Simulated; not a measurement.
**Geometry relaxation, with input and output: Co$_{3}$O$_{4}$ (part 1 of 3)**

The run: geometry relaxation of Co$_{3}$O$_{4}$ (C2/m, 14 atoms in the cell). Method and program: DFT PBEsol, scalar-relativistic, plane waves, PAW, spin-polarised.

The structure derives from a Materials Project entry. It belongs to a series of runs on one base structure; here: the database's cell, atoms relaxed. Figures and captions count atoms from 1; the log counts them from 0 in places.

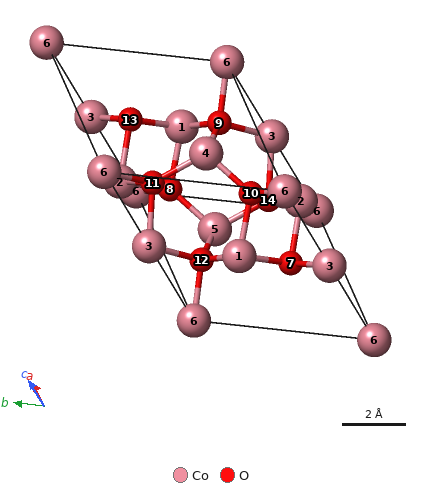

Fig. 1: The structure as given in the input (ball-and-stick view of the reduced cell, seen at an oblique angle; atoms are numbered from 1 in the order of the input). An atom can appear more than once, as a periodic image. Near neighbours in the periodic cell (some may lie outside the picture): Co has 6 O at 1.95 to 2.05 Å; Co has 4 O at 1.93 to 1.96 Å; O has 4 Co at 1.93 to 2.05 Å.

Key numbers

```tsv
quantity	value
outcome	converged
space group (tolerance 0.01 Å)	C2/m (12)
electrons treated	150
free energy	−35037.6913 eV
Fermi energy	10.818 eV
gap on the k-point mesh	0.20 eV
net moment of the cell	6.00 μB
integrated absolute moment	6.18 μB
pressure	−22.66 GPa
final volume	144.75 Å³
largest force (length of the vector) at the end	0.003 eV/Å
final cell	a = 5.878 Å, b = 5.878 Å, c = 5.940 Å, α = 119.87°, β = 119.87°, γ = 59.44°
hardware	4 threads of Oxide Virtual Turin-like (Zen 5), 32 GiB of memory available, shared host
wall time	9 min (CPU time 32 min)
peak memory	2.8 GiB
```

Remarks

The electronic state found may not be the lowest one. Warnings of the run: another magnetic order may lie lower; the SCF threshold is looser than advised for the printed stress. Semilocal DFT without U tends to delocalise the d electrons of such compounds and to underestimate the gap. The cell is under a tension of 23 GPa at this level, so it is not at its equilibrium volume.

The input
```yaml
crystal:
  lattice:
    - [5.1047556076, -2.9139366264, 0.0]
    - [5.1047556076, 2.9139366264, 0.0]
    - [-3.406511797, 0.0, 4.8655693483]
  atoms:
    - { symbol: Co, position: [0.0, 0.0, 0.5], spin: 0.13 }
    - { symbol: Co, position: [0.5, 0.0, 0.5], spin: 0.13 }
    - { symbol: Co, position: [0.0, 0.5, 0.5], spin: 0.13 }
    - { symbol: Co, position: [0.3708315, 0.3708315, 0.1164995], spin: 2.31 }
    - { symbol: Co, position: [0.6291685, 0.6291685, 0.8835005], spin: 2.31 }
    - { symbol: Co, position: [0.0, 0.0, 0.0], spin: 0.13 }
    - { symbol: O, position: [0.2352605, 0.2352605, 0.7197575] }
    - { symbol: O, position: [0.7678745, 0.2214165, 0.7535605] }
    - { symbol: O, position: [0.7785835, 0.2321255, 0.2464395] }
    - { symbol: O, position: [0.2321255, 0.7785835, 0.2464395] }
    - { symbol: O, position: [0.233439, 0.233439, 0.2479275] }
    - { symbol: O, position: [0.2214165, 0.7678745, 0.7535605] }
    - { symbol: O, position: [0.7647395, 0.7647395, 0.2802425] }
    - { symbol: O, position: [0.766561, 0.766561, 0.7520725] }
basis:
  ecutwfc: 420
kpoints:
  mp_grid: { grid: [8, 8, 8] }
hamiltonian:
  xc: pbesol
scf:
  occupations: { method: gaussian, width: 0.01 }
output:
  forces: true
  stress: true
  eigenvalues: true
  populations: true
magnetization:
  spin_polarized: true
relax:
  adjacent_minimum: "off"
  f_tol: 0.01
  max_steps: 40
```

Command:
```bash
dft run input.yaml --threads 4 --pin off --max-ram 10240MiB --backend cpu --events-out ev --progress --plain --runs-dir out
```

What the program printed
```
Warning: output.stress: scf.convergence.dr2_threshold = 1e-7 eV (the SCF's general default) is looser than the 1.4e-9 eV advised for a printed stress (1e-10 eV for each atom of the cell: 14). What an SCF threshold leaves in a stress goes as its square root, and in the free energy as the threshold itself, and one threshold admits the most on a small cell: of the crystals measured, under no hybrid functional and no lock of the moments, on runs that ended without the residual-converged pass, on stresses that held no estimate of that error, the worst erred by over 100 MPa in a component at 1e-7 eV an atom and by under 5 at 1e-10. Every solve of this run answers to scf.convergence.dr2_threshold, and the tensor of one is reported: a single SCF on the reported geometry and on this run's grids (its basis.xc_grid and basis.ecutrho_ratio typed), with scf.convergence.dr2_threshold at 1.4e-9 eV or tighter, prints it and tightens no other solve. Else set scf.convergence.dr2_threshold to 1.4e-9 eV or tighter. The threshold is an SCF's pass mark: one that does not reach it within its budget of iterations ends unconverged, or closes short of it on a stop that the run arms, and scf.convergence.dr2_threshold's page says what that costs each kind of run
Engine: dft, x86_64-unknown-linux-gnu
Pseudopotentials: kind: paw
Pseudopotential: Co, paw, valence charge 17, recommended cutoff 420 eV (normal), Co.paw
Pseudopotential: O, paw, valence charge 6, recommended cutoff 420 eV (normal), O.paw
Functional definition: PBEsol
  exchange = pbesol_x
  correlation = pbesol_c
Crystal: 14 atoms, lattice volume = 144.750 Å³
Basis set: ecut = 420 eV, 2785 PW (Γ), exchange–correlation on 80×80×80 points (8 copies of the dense FFT grid, shifted against one another)
Bands: 94, of which v1, the nominal top of the filled ones, is band 75 counted from 1 (74 counted from 0)
Symmetry: 4 space group operations
Space group: C2/m (ITA 12), of the structure as read, at distance tolerance 5.3e-5 Å
Magnetic group: BNS 12.58 (UNI 65), of the structure as read, at distance tolerance 5.3e-5 Å
k-points: 150 of 512
Non-local potential: Co, projectors of the file, l = 0: 3, l = 1: 2, l = 2: 3, l = 3: 1
Non-local potential: O, projectors of the file, l = 0: 2, l = 1: 2, l = 2: 1
PAW form: soft (Blöchl's): semilocal exchange-correlation on the pseudo side does not see the compensation charge
PAW frozen core: Co, regenerated for the run's functional, and the local potential with it (the file was generated under x = pbe(κ = 0.804, μ = 0.2195149727645171), c = pbe(β = 0.06672455060314922))
PAW frozen core: O, regenerated for the run's functional, and the local potential with it (the file was generated under x = pbe(κ = 0.804, μ = 0.2195149727645171), c = pbe(β = 0.06672455060314922))
PAW one-centre angular grid: Co, 590 points (default); XC on 64 Gauss nodes
PAW one-centre angular grid: O, 110 points (default); XC on 64 Gauss nodes
Initial density: superposition of atomic densities (chi_scale 0.1, normalization cell, long waves kept (reshape's long-wave potential 0.03 eV rms))
Starting moments: Σ|m| = 5.14 μB on 6 of 14 sites
Initial wavefunctions: pseudopotential atomic-orbital guess
Functional: x = pbesol(κ = 0.804, μ = 0.12345679012345678), c = pbesol(β = 0.046)
SCF iter   1: F=—  HF=-35031.149303 eV  |F-HF|=—  |Δ(HF+E_count)|=         —  Δρ=1.02e-1 (↑1.02e-1 ↓9.38e-2)  dr2=3.98e1  dr2_m=5.28e-1  M=6.000 μB ∫|m|=6.023 μB  β_m=0.30  ethr=3.10e-3  ⟨swp⟩=6.0  Hψ=90125  notcnv=0  defer=661
Mixer restart at iter 1: flushing history
preconditioner: auto → Kerker (q_TF=auto, 2.745 Å⁻¹)  [metal: Δε(μ)=0.001 eV  Ē_g=9.341 eV  σ=0.010 eV  W_gap=0.05  n_scr=58 (ndim 8)  ℏωp=31.2 eV  f_vac=0.000  D(μ)=8.37/eV (n_scr^D=64)]
spin=Collinear: Kerker preconditioning applied to the charge; magnetization (m = ρ↑ − ρ↓) channel mixes plain (no charge-response kernel on spin).
SCF iter   2: F=—  HF=-35035.137059 eV  |F-HF|=—  |Δ(HF+E_count)|=    3.99e0  Δρ=4.49e-2 (↑4.49e-2 ↓4.33e-2)  dr2=6.36e0  dr2_m=4.18e-1  M=6.000 μB ∫|m|=6.071 μB  β_m=0.38  ethr=3.10e-3  ⟨swp⟩=3.0  Hψ=59473  notcnv=0  defer=3524
SCF iter   3: F=—  HF=-35036.902968 eV  |F-HF|=—  |Δ(HF+E_count)|=    1.77e0  Δρ=2.67e-2 (↑2.36e-2 ↓2.67e-2)  dr2=2.21e0  dr2_m=1.67e-1  M=6.000 μB ∫|m|=6.119 μB  β_m=0.59  ethr=3.10e-3  ⟨swp⟩=2.2  Hψ=35079  notcnv=0  defer=3417
SCF iter   4: F=—  HF=-35037.189102 eV  |F-HF|=—  |Δ(HF+E_count)|=   2.86e-1  Δρ=1.41e-2 (↑1.41e-2 ↓1.18e-2)  dr2=5.92e-1  dr2_m=6.80e-3  M=6.000 μB ∫|m|=6.228 μB  β_m=0.73  ethr=1.47e-3  ⟨swp⟩=2.1  Hψ=42887  notcnv=0  defer=3414
SCF iter   5: F=—  HF=-35037.267293 eV  |F-HF|=—  |Δ(HF+E_count)|=   7.82e-2  Δρ=9.96e-3 (↑8.43e-3 ↓9.96e-3)  dr2=3.79e-1  dr2_m=4.57e-3  M=6.000 μB ∫|m|=6.275 μB  β_m=0.65  ethr=3.95e-4  ⟨swp⟩=2.6  Hψ=57624  notcnv=0  defer=3336
SCF iter   6: F=—  HF=-35037.222078 eV  |F-HF|=—  |Δ(HF+E_count)|=   4.52e-2  Δρ=3.03e-3 (↑2.78e-3 ↓3.03e-3)  dr2=3.56e-2  dr2_m=3.46e-4  M=6.000 μB ∫|m|=6.277 μB  β_m=0.75  ethr=2.52e-4  ⟨swp⟩=2.3  Hψ=46988  notcnv=0  defer=3336
SCF iter   7: F=—  HF=-35037.228382 eV  |F-HF|=—  |Δ(HF+E_count)|=         —  Δρ=2.79e-3 (↑8.98e-4 ↓2.79e-3)  dr2=1.20e-2  dr2_m=2.24e-3  M=6.000 μB ∫|m|=6.282 μB  β_m=0.75  ethr=2.37e-5  ⟨swp⟩=2.1  Hψ=41617  notcnv=0  defer=3356
Mixer restart at iter 7: flushing history
SCF iter   8: F=—  HF=-35037.232484 eV  |F-HF|=—  |Δ(HF+E_count)|=   4.10e-3  Δρ=1.43e-3 (↑1.43e-3 ↓1.16e-3)  dr2=6.05e-3  dr2_m=2.29e-4  M=6.000 μB ∫|m|=6.290 μB  β_m=0.75  ethr=8.03e-6  ⟨swp⟩=2.4  Hψ=52635  notcnv=0  defer=3356
SCF iter   9: F=—  HF=-35037.232260 eV  |F-HF|=—  |Δ(HF+E_count)|=   2.24e-4  Δρ=1.54e-3 (↑5.50e-4 ↓1.54e-3)  dr2=4.60e-3  dr2_m=3.96e-4  M=6.000 μB ∫|m|=6.284 μB  β_m=0.69  ethr=4.04e-6  ⟨swp⟩=2.1  Hψ=52493  notcnv=0  defer=3356
SCF iter  10: F=—  HF=-35037.232101 eV  |F-HF|=—  |Δ(HF+E_count)|=   1.59e-4  Δρ=5.29e-4 (↑2.66e-4 ↓5.29e-4)  dr2=8.92e-4  dr2_m=3.82e-5  M=6.000 μB ∫|m|=6.292 μB  β_m=0.85  ethr=3.07e-6  ⟨swp⟩=2.1  Hψ=41161  notcnv=0  defer=3356
SCF iter  11: F=—  HF=-35037.232302 eV  |F-HF|=—  |Δ(HF+E_count)|=   2.01e-4  Δρ=2.76e-4 (↑1.95e-4 ↓2.76e-4)  dr2=3.69e-4  dr2_m=3.85e-6  M=6.000 μB ∫|m|=6.292 μB  β_m=0.92  ethr=5.94e-7  ⟨swp⟩=2.0  Hψ=30840  notcnv=0  defer=3356
SCF iter  12: F=—  HF=-35037.232329 eV  |F-HF|=—  |Δ(HF+E_count)|=   2.63e-5  Δρ=4.40e-4 (↑2.76e-4 ↓4.40e-4)  dr2=4.14e-4  dr2_m=1.64e-5  M=6.000 μB ∫|m|=6.292 μB  β_m=0.67  ethr=2.46e-7  ⟨swp⟩=2.0  Hψ=52717  notcnv=0  defer=3356
SCF iter  13: F=—  HF=-35037.232306 eV  |F-HF|=—  |Δ(HF+E_count)|=   2.23e-5  Δρ=1.70e-4 (↑5.34e-5 ↓1.70e-4)  dr2=4.26e-5  dr2_m=6.49e-6  M=6.000 μB ∫|m|=6.292 μB  β_m=0.83  ethr=2.46e-7  ⟨swp⟩=2.0  Hψ=53184  notcnv=0  defer=3356
SCF iter  14: F=—  HF=-35037.232311 eV  |F-HF|=—  |Δ(HF+E_count)|=   4.81e-6  Δρ=2.89e-5 (↑1.87e-5 ↓2.89e-5)  dr2=2.33e-6  dr2_m=2.08e-7  M=6.000 μB ∫|m|=6.292 μB  β_m=0.92  ethr=2.84e-8  ⟨swp⟩=2.0  Hψ=33745  notcnv=0  defer=3356
SCF iter  15: F=—  HF=-35037.232311 eV  |F-HF|=—  |Δ(HF+E_count)|=   4.51e-8  Δρ=3.20e-5 (↑1.58e-5 ↓3.20e-5)  dr2=2.09e-6  dr2_m=1.21e-7  M=6.000 μB ∫|m|=6.292 μB  β_m=0.74  ethr=1.55e-9  ⟨swp⟩=2.0  Hψ=50822  notcnv=0  defer=3356
SCF iter  16: F=—  HF=-35037.232311 eV  |F-HF|=—  |Δ(HF+E_count)|=   1.53e-7  Δρ=1.69e-5 (↑8.60e-6 ↓1.69e-5)  dr2=7.02e-7  dr2_m=3.80e-8  M=6.000 μB ∫|m|=6.292 μB  β_m=0.77  ethr=1.40e-9  ⟨swp⟩=2.0  Hψ=50096  notcnv=0  defer=3356
SCF iter  17: F=-35037.232310 eV  HF=-35037.232311 eV  |F-HF|=9.27e-7  |Δ(HF+E_count)|=   8.65e-8  Δρ=1.91e-5 (↑9.59e-6 ↓1.91e-5)  dr2=1.10e-6  dr2_m=4.63e-8  M=6.000 μB ∫|m|=6.292 μB  ethr=4.68e-10  ⟨swp⟩=9.3  Hψ=114310  notcnv=0
SCF 1 converged in 17 iterations: F = -35037.232310 eV  dr2 = 1.10e-6
  greatest PAW one-centre occupation: 1.003 electrons in one spin orbital (limit 2), on the Co atom at site 4 (counted from 0), in its partial waves of l = 1
relax step   1: F+E_penalty+E_count = -35037.23231009 eV  Δ(F+E_penalty+E_count) = +0.000e0 eV  max|allowed force component| = 1.368e0 eV/Å  Δτ_max = 0.0000 Å  (17 SCF iters, dr2 threshold 2.50e-6 eV, accepted)
Initial density: handed on by an earlier stage of this run
Starting moments: Σ|m| = 5.14 μB on 6 of 14 sites; this step starts from the density that it was given
Initial wavefunctions: those handed on with the density
iter 1 solved again at ethr=1.16e-4 eV; its pass at ethr=3.10e-3 eV (dr2=1.74e-1 eV) is discarded
SCF iter   1: F=—  HF=-35037.496666 eV  |F-HF|=—  |Δ(HF+E_count)|=         —  Δρ=9.51e-3 (↑2.59e-3 ↓9.51e-3)  dr2=1.76e-1  dr2_m=1.88e-2  M=6.000 μB ∫|m|=6.196 μB  β_m=0.30  ethr=1.16e-4  ⟨swp⟩=1.0  Hψ=73596  notcnv=0  defer=3552
preconditioner: auto → Resta (q_TF=auto, 2.745 Å⁻¹)  ε∞=11.3  [insulator: Δε(μ)=0.039 eV  Ē_g=9.698 eV  σ=0.010 eV  W_gap=0.99  n_scr=58 (ndim 8)  ℏωp=31.2 eV  f_vac=0.049  D(μ)=0.01/eV (n_scr^D=0)  ε∞_Penn≈11.3]
spin=Collinear: Resta preconditioning applied to the charge; magnetization (m = ρ↑ − ρ↓) channel mixes plain (no charge-response kernel on spin).
SCF iter   2: F=—  HF=-35037.474793 eV  |F-HF|=—  |Δ(HF+E_count)|=   2.19e-2  Δρ=2.78e-3 (↑1.94e-3 ↓2.78e-3)  dr2=1.17e-2  dr2_m=3.78e-3  M=6.000 μB ∫|m|=6.213 μB  β_m=0.33  ethr=1.16e-4  ⟨swp⟩=2.0  Hψ=35682  notcnv=0  defer=3556
SCF iter   3: F=—  HF=-35037.472663 eV  |F-HF|=—  |Δ(HF+E_count)|=   2.13e-3  Δρ=1.76e-3 (↑1.30e-3 ↓1.76e-3)  dr2=4.05e-3  dr2_m=1.43e-3  M=6.000 μB ∫|m|=6.212 μB  β_m=0.54  ethr=7.83e-6  ⟨swp⟩=2.0  Hψ=30753  notcnv=0  defer=3556
SCF iter   4: F=—  HF=-35037.473993 eV  |F-HF|=—  |Δ(HF+E_count)|=   1.33e-3  Δρ=1.41e-3 (↑6.92e-4 ↓1.41e-3)  dr2=3.97e-3  dr2_m=4.80e-4  M=6.000 μB ∫|m|=6.209 μB  β_m=0.77  ethr=2.70e-6  ⟨swp⟩=2.0  Hψ=43244  notcnv=0  defer=3556
SCF iter   5: F=—  HF=-35037.475280 eV  |F-HF|=—  |Δ(HF+E_count)|=   1.29e-3  Δρ=5.63e-4 (↑3.09e-4 ↓5.63e-4)  dr2=7.06e-4  dr2_m=4.24e-5  M=6.000 μB ∫|m|=6.203 μB  β_m=0.67  ethr=2.65e-6  ⟨swp⟩=2.0  Hψ=35765  notcnv=0  defer=3556
SCF iter   6: F=—  HF=-35037.475162 eV  |F-HF|=—  |Δ(HF+E_count)|=   1.18e-4  Δρ=3.33e-4 (↑1.66e-4 ↓3.33e-4)  dr2=1.63e-4  dr2_m=1.58e-5  M=6.000 μB ∫|m|=6.200 μB  β_m=0.66  ethr=4.71e-7  ⟨swp⟩=2.0  Hψ=54094  notcnv=0  defer=3548
SCF iter   7: F=—  HF=-35037.475192 eV  |F-HF|=—  |Δ(HF+E_count)|=   3.05e-5  Δρ=2.38e-4 (↑1.09e-4 ↓2.38e-4)  dr2=7.99e-5  dr2_m=1.12e-5  M=6.000 μB ∫|m|=6.199 μB  β_m=0.62  ethr=1.09e-7  ⟨swp⟩=2.0  Hψ=35668  notcnv=0  defer=3544
SCF iter   8: F=—  HF=-35037.475197 eV  |F-HF|=—  |Δ(HF+E_count)|=   4.59e-6  Δρ=1.03e-4 (↑3.18e-5 ↓1.03e-4)  dr2=1.07e-5  dr2_m=3.44e-6  M=6.000 μB ∫|m|=6.198 μB  β_m=0.62  ethr=5.32e-8  ⟨swp⟩=2.0  Hψ=33871  notcnv=0  defer=3544
SCF iter   9: F=—  HF=-35037.475198 eV  |F-HF|=—  |Δ(HF+E_count)|=   1.32e-6  Δρ=2.62e-5 (↑2.62e-5 ↓1.67e-5)  dr2=5.83e-7  dr2_m=3.95e-7  M=6.000 μB ∫|m|=6.198 μB  β_m=0.81  ethr=7.15e-9  ⟨swp⟩=2.0  Hψ=50129  notcnv=0  defer=3540
SCF iter  10: F=-35037.475195 eV  HF=-35037.475199 eV  |F-HF|=3.42e-6  |Δ(HF+E_count)|=   3.90e-7  Δρ=3.76e-5 (↑1.97e-5 ↓3.76e-5)  dr2=3.67e-6  dr2_m=1.89e-7  M=6.000 μB ∫|m|=6.198 μB  ethr=3.88e-10  ⟨swp⟩=7.7  Hψ=101139  notcnv=0
SCF 2 converged in 10 iterations: F = -35037.475195 eV  dr2 = 3.67e-6
relax step   2: F+E_penalty+E_count = -35037.47519527 eV  Δ(F+E_penalty+E_count) = -2.429e-1 eV  max|allowed force component| = 9.449e-1 eV/Å  Δτ_max = 0.0309 Å  (10 SCF iters, dr2 threshold 1.00e-4 eV, accepted)
iter 1 solved again at ethr=5.43e-4 eV; its pass at ethr=3.10e-3 eV (dr2=8.15e-1 eV) is discarded
```
